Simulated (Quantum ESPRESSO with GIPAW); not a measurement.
**Solid-state NMR of BAs by GIPAW**

Aim: the magnetic shielding of every site in BAs.

Main program and level: Quantum ESPRESSO with GIPAW 8.0dev (patched build); DFT, PBEsol, plane-wave PAW (pslibrary 1.0.0 recipes), scalar-relativistic, GIPAW; a patched development version of the program.

### 1. Set-up

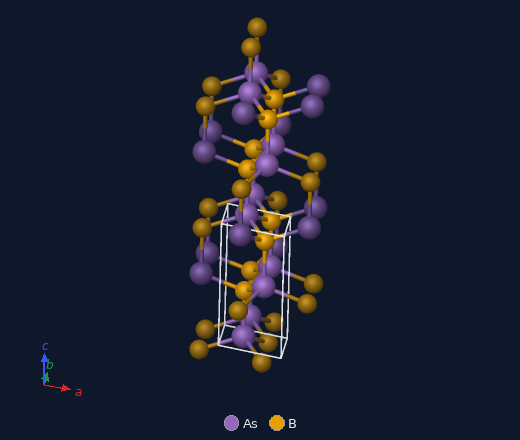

Start, viewed slightly off an axis; arsenic purple, boron orange. 1×2×2 cells are drawn. Some periodic images of atoms are drawn too.

The cell is a computed entry of the Materials Project; it need not be the form that is stable at ambient conditions.

A relaxation of the atoms beforehand (Quantum ESPRESSO with GIPAW) moved none by more than 0.003 Å.

### 2. Self-consistent run

First the ground state. The response equations take the occupied wavefunctions as exact, so conv_thr is set much tighter than for an energy. No empty states are asked for: the response is solved without them. The mesh has a spacing of 0.19 Å⁻¹ at most. The PAW files were made with ld1.x from the pslibrary 1.0.0 recipes, with GIPAW reconstruction switched on.

Contents of scf.in:

```
&control
  calculation = 'scf'
  prefix = 'x'
  outdir = './tmp/'
  pseudo_dir = './'
/
&system
  ibrav = 0
  nat = 4
  ntyp = 2
  ecutwfc = 55
  ecutrho = 330
  nbnd = 18
/
&electrons
  conv_thr = 1.0d-10
  mixing_beta = 0.7
  electron_maxstep = 100
/
ATOMIC_SPECIES
  As 74.922 As.pbesol-dn-kjpaw_psl.1.0.0-gipaw.UPF
  B 10.810 B.pbesol-n-kjpaw_psl.1.0.0-gipaw.UPF
CELL_PARAMETERS angstrom
  3.39093401 0.00000000 0.00000000
  -1.69546700 2.93663499 0.00000000
  0.00000000 0.00000000 5.60954600
ATOMIC_POSITIONS crystal
  As 0.66666667 0.33333333 0.50032300
  As 0.33333333 0.66666667 0.00032300
  B 0.66666667 0.33333333 0.87467600
  B 0.33333333 0.66666667 0.37467600
K_POINTS automatic
  12 12 6 0 0 0
```

Launch:

```bash
$ mpirun -np 4 pw.x -nk 4 -in scf.in > scf.out
```

Log:

```text
using ibrav=0 with symmetry is DISCOURAGED, use correct ibrav instead

     bravais-lattice index     =            0
     lattice parameter (alat)  =       6.4079  a.u.
     unit-cell volume          =     376.9586 (a.u.)^3
     number of atoms/cell      =            4
     number of atomic types    =            2
     number of electrons       =        36.00
     number of Kohn-Sham states=           18
     kinetic-energy cutoff     =      55.0000  Ry
     charge density cutoff     =     330.0000  Ry
     scf convergence threshold =      1.0E-10
     mixing beta               =       0.7000
     number of iterations used =            8  plain     mixing
     Exchange-correlation= SLA-PW-PSX-PSC
                           (   1   4  10   8   0   0   0)
[...]
As               15.00    74.92200     As( 1.00)
     B                 3.00    10.81000     B ( 1.00)

     12 Sym. Ops. (no inversion) found ( 6 have fractional translation)
[...]
number of k points=    76
[...]
Dense  grid:    38167 G-vectors     FFT dimensions: (  40,  40,  64)

     Smooth grid:    20703 G-vectors     FFT dimensions: (  32,  32,  54)

     Check: negative core charge=   -0.000002

     Initial potential from superposition of free atoms

     starting charge      35.9990, renormalised to      36.0000
     Starting wfcs are   26 randomized atomic wfcs

     Self-consistent Calculation

     iteration #  1     ecut=    55.00 Ry     beta= 0.70
     Davidson diagonalization with overlap
     ethr =  1.00E-02,  avg # of iterations =  2.0

     Threshold (ethr) on eigenvalues was too large:
     Diagonalizing with lowered threshold

     Davidson diagonalization with overlap
     ethr =  7.31E-04,  avg # of iterations =  1.0

     total energy              =    -729.60513521 Ry
     estimated scf accuracy    <       0.27150572 Ry

     iteration #  2     ecut=    55.00 Ry     beta= 0.70
     Davidson diagonalization with overlap
     ethr =  7.54E-04,  avg # of iterations =  3.2

     total energy              =    -729.66819158 Ry
     estimated scf accuracy    <       0.06715132 Ry

     iteration #  3     ecut=    55.00 Ry     beta= 0.70
[...]
total energy              =    -729.67963142 Ry
     estimated scf accuracy    <       0.00091760 Ry

[...]
total energy              =    -729.68007392 Ry
[...]
iteration #  9     ecut=    55.00 Ry     beta= 0.70
     Davidson diagonalization with overlap
     ethr =  7.11E-11,  avg # of iterations =  3.8

     total energy              =    -729.68007397 Ry
     estimated scf accuracy    <          8.7E-09 Ry

     iteration # 10     ecut=    55.00 Ry     beta= 0.70
     Davidson diagonalization with overlap
     ethr =  2.41E-11,  avg # of iterations =  3.4

     End of self-consistent calculation
     [one-electron energies left out]

!    total energy              =    -729.68007397 Ry
     total all-electron energy =     -9136.498354 Ry
     estimated scf accuracy    <          2.1E-11 Ry

     The total energy is the sum of the following terms:
     one-electron contribution =    -325.45160574 Ry
     hartree contribution      =     184.26085779 Ry
     xc contribution           =    -109.46618177 Ry
     ewald contribution        =    -251.46480295 Ry
     one-center paw contrib.   =    -227.55834130 Ry

     convergence has been achieved in  10 iterations
[...]
JOB DONE.
```

Wall time 20 s (4 MPI ranks of Arm Neoverse V1, shared host); peak memory 0.62 GiB.

It converged in 10 cycles to an estimated accuracy of 2e-11 Ry, on 76 irreducible k-points.

### 3. Shieldings

The job finds the current that a weak uniform field induces (applied as a long wave, q_gipaw) and the field that this current makes at each nucleus. On atoms with p or d valence electrons much of the paramagnetic part arises close to the nucleus, where the PAW partial waves rebuild the true states. pawproj makes the reconstruction use the PAW data sets' own projectors.

Contents of nmr.in:

```
&inputgipaw
  job = 'nmr'
  prefix = 'x'
  tmp_dir = './tmp/'
  restart_mode = 'from_scratch'
  verbosity = 'low'
  q_gipaw = 0.01
  spline_ps = .true.
  conv_threshold = 1.0d-11
  use_nmr_macroscopic_shape = .false.
  pawproj(1) = .true.
  pawproj(2) = .true.
/
```

Launch:

```bash
$ mpirun -np 4 gipaw.x -in nmr.in > nmr.out
```

Log:

```text
[banner, memory and clock lines left out]
[a note of our patched build left out]

     Parallelizing q-star over 1 images

     IMPORTANT: XC functional enforced from input :
     Exchange-correlation= PBESOL
                           (   1   4  10   8   0   0   0)
     Any further DFT definition will be discarded
     Please, verify this is what you really want

     Check: negative core charge=   -0.000002
[...]
WARNING: some symmetry operations do not permute x, y and z, so the susceptibility and the shape term are
     wrong: all shieldings move alike (in wurtzite BN nosym gave 13 and 6 ppm more at 3 and 6 points an axis).
     Run pw.x with nosym, and raise the mesh until the susceptibility stays

     alpha_pv=     72.0467 eV

     spline_ps is .false., expect some extrapolation errors

     q-space interpolation up to    66.00 Rydberg

     GIPAW job: nmr
     NMR macroscopic correction: no
[...]
Computing the magnetic susceptibility     isolve=0    ethr=  0.1000E-10
     Starting from scratch
     k-point #    1 of    76      pool #  1    cpu time:       0.8
[...]
End of magnetic susceptibility calculation

     f-sum rule (1st term):
           -20.2380          0.0000          0.0000
             0.0000        -20.2380         -0.0000
             0.0000          0.0000        -20.2277

     f-sum rule (2nd term):
             0.0363         -0.0000          0.0000
            -0.0000          0.0363          0.0000
             0.0000          0.0000          0.0362

     f-sum rule (should be   -20.1912):
           -20.2017          0.0000          0.0000
             0.0000        -20.2017         -0.0000
             0.0000          0.0000        -20.1915

[... susceptibilities left out ...]
     Contributions to the NMR chemical shifts: -------------------------------

     Macroscopic shape contribution in ppm:                    0.00
             0.0000          0.0000          0.0000
             0.0000          0.0000          0.0000
             0.0000          0.0000          0.0000

     Core contribution in ppm:

     Atom  1  As  pos: (  0.500000  0.288675  0.827673)  core sigma:        2539.84
     Atom  2  As  pos: ( -0.000000  0.577350  0.000534)  core sigma:        2539.84
     Atom  3  B   pos: (  0.500000  0.288675  1.446957)  core sigma:         164.77
     Atom  4  B   pos: ( -0.000000  0.577350  0.619818)  core sigma:         164.77

     Bare contribution in ppm:

     Atom  1  As  pos: (  0.500000  0.288675  0.827673)  bare sigma:          37.45
[...]
Atom  2  As  pos: ( -0.000000  0.577350  0.000534)  bare sigma:          37.45
[...]
Atom  3  B   pos: (  0.500000  0.288675  1.446957)  bare sigma:         -27.39
[...]
Atom  4  B   pos: ( -0.000000  0.577350  0.619818)  bare sigma:         -27.39
[...]
Diamagnetic contribution in ppm:

     Atom  1  As  pos: (  0.500000  0.288675  0.827673)  dia sigma:         307.12
[...]
Atom  2  As  pos: ( -0.000000  0.577350  0.000534)  dia sigma:         307.12
[...]
Atom  3  B   pos: (  0.500000  0.288675  1.446957)  dia sigma:           3.11
[...]
Atom  4  B   pos: ( -0.000000  0.577350  0.619818)  dia sigma:           3.11
[...]
Paramagnetic contribution in ppm:

     Atom  1  As  pos: (  0.500000  0.288675  0.827673)  para sigma:        -414.47
[...]
Atom  2  As  pos: ( -0.000000  0.577350  0.000534)  para sigma:        -414.47
[...]
Atom  3  B   pos: (  0.500000  0.288675  1.446957)  para sigma:         -25.06
[...]
Atom  4  B   pos: ( -0.000000  0.577350  0.619818)  para sigma:         -25.06
[...]
Paramagnetic US occ-occ contribution in ppm:

     Atom  1  As  pos: (  0.500000  0.288675  0.827673)  para_oo sigma:          -2.02
[...]
Atom  2  As  pos: ( -0.000000  0.577350  0.000534)  para_oo sigma:          -2.02
[...]
Atom  3  B   pos: (  0.500000  0.288675  1.446957)  para_oo sigma:          -0.10
[...]
Atom  4  B   pos: ( -0.000000  0.577350  0.619818)  para_oo sigma:          -0.10
[...]
Paramagnetic US L_R Q_R contribution in ppm:

     Atom  1  As  pos: (  0.500000  0.288675  0.827673)  para_lq sigma:        -908.32
[...]
Atom  2  As  pos: ( -0.000000  0.577350  0.000534)  para_lq sigma:        -908.32
[...]
Atom  3  B   pos: (  0.500000  0.288675  1.446957)  para_lq sigma:          -2.41
[...]
Atom  4  B   pos: ( -0.000000  0.577350  0.619818)  para_lq sigma:          -2.41
[...]
Total NMR chemical shifts in ppm: ---------------------------------------
     (adopting the Simpson convention for anisotropy and asymmetry)-----------

     Atom  1  As  pos: (  0.500000  0.288675  0.827673)  Total sigma:        1559.61
          1555.3331          0.0000         -0.0000
             0.0000       1555.3330          0.0000
            -0.0000          0.0000       1568.1523

     As      1    anisotropy:     12.82    eta:    0.0000
[...]
Atom  2  As  pos: ( -0.000000  0.577350  0.000534)  Total sigma:        1559.61
[... its tensor is left out ...]
     Atom  3  B   pos: (  0.500000  0.288675  1.446957)  Total sigma:         112.93
           113.7800          0.0000          0.0000
             0.0000        113.7800         -0.0000
             0.0000         -0.0000        111.2312

     B       3    anisotropy:     -2.55    eta:    0.0000
[...]
Atom  4  B   pos: ( -0.000000  0.577350  0.619818)  Total sigma:         112.93
[... its tensor is left out ...]
```

The job ended after 5.6 min (4 MPI ranks; peak memory 0.3 GiB).

The f-sum rule is met to 0.011 of 20.2 (0.05 %). Converged shieldings require that this miss be small, but a small miss does not prove them. gipaw.x warns that with these symmetry operations the susceptibility and the shape term are unreliable; the other terms are not touched.

From the symmetric part of each tensor, with principal values σ11 ≤ σ22 ≤ σ33: σ_iso is their mean, the span is σ33 − σ11 and the skew 3(σ_iso − σ22)/span. (gipaw.x prints an anisotropy in another convention.)

| site | atom no. | atoms in cell | σ_iso (ppm) | span (ppm) | skew |
| --- | --- | --- | --- | --- | --- |
| As | 1 | 2 | 1560 | 13 | 1.00 |
| B | 3 | 2 | 112.9 | 2.5 | -1.00 |

The macroscopic shape term is switched off. Differences within the crystal don't depend on it, but shieldings of different compounds can't be compared to better than a few ppm without it.

An axis of order three or more runs through As and B, so two principal values coincide and the skew is ±1. In this run the largest span is that of As (site symmetry 3m), with principal values 1555, 1555 and 1568 ppm.

11B and 75As also have a quadrupolar coupling here. It is not given: on PAW files the efg job of this gipaw.x leaves out the augmentation charge of neighbouring atoms and can miss by tens of per cent.

### 4. From shieldings to shifts

Covalently bonded atoms count as neighbours within 1.18 times the sum of their radii. Otherwise a cation's neighbours lie within 1.2 times its shortest bond (1.3 for large cations, each anion's radius taken off where they differ), and an anion's are the cations that count it.

| site | atom no. | atoms in cell | surroundings | bonds (Å) | σ_iso (ppm) |
| --- | --- | --- | --- | --- | --- |
| As | 1 | 2 | AsB4 | 2.08 to 2.10 | 1560 |
| B | 3 | 2 | BAs4 | 2.08 to 2.10 | 112.9 |

### 5. Outcome

* 11B shielding without shape term: 112.9 ppm
* 75As shielding without shape term: 1560 ppm

11B has one site (BAs4), with isotropic shielding 112.9 ppm (shape term left out). A shift needs a reference, δ = σ_ref − σ, fixed on measured compounds; these shieldings lie outside the range that the measured compounds cover, so none is given. No sound run at another cutoff or mesh is at hand, so convergence rests on the f-sum rule and on experience with these files. This build of gipaw.x prints that it is not audited and that its numbers are no references by themselves. It also reports spline_ps as false although the input sets it; why was not traced. 3 further runs of this session failed or came with warnings and are not shown (3 ended with a warning from the program).

[Banner, clock, file and message-heading lines were taken out of the pw.x and gipaw.x logs.]

[Logs are printed without paths, hosts, clocks, repeated set-up lines and the standing remarks that a program may print on its own settings, such as how far it seeks lower states.]

[Hosts, paths, dates, database ids (printed as entryN), source tags and the programs' standing remarks are cut or masked in the printed files.]

[Where no reference line passes its bar on scatter, no shift is given, so a measured shift of this compound may stand uncompared.]
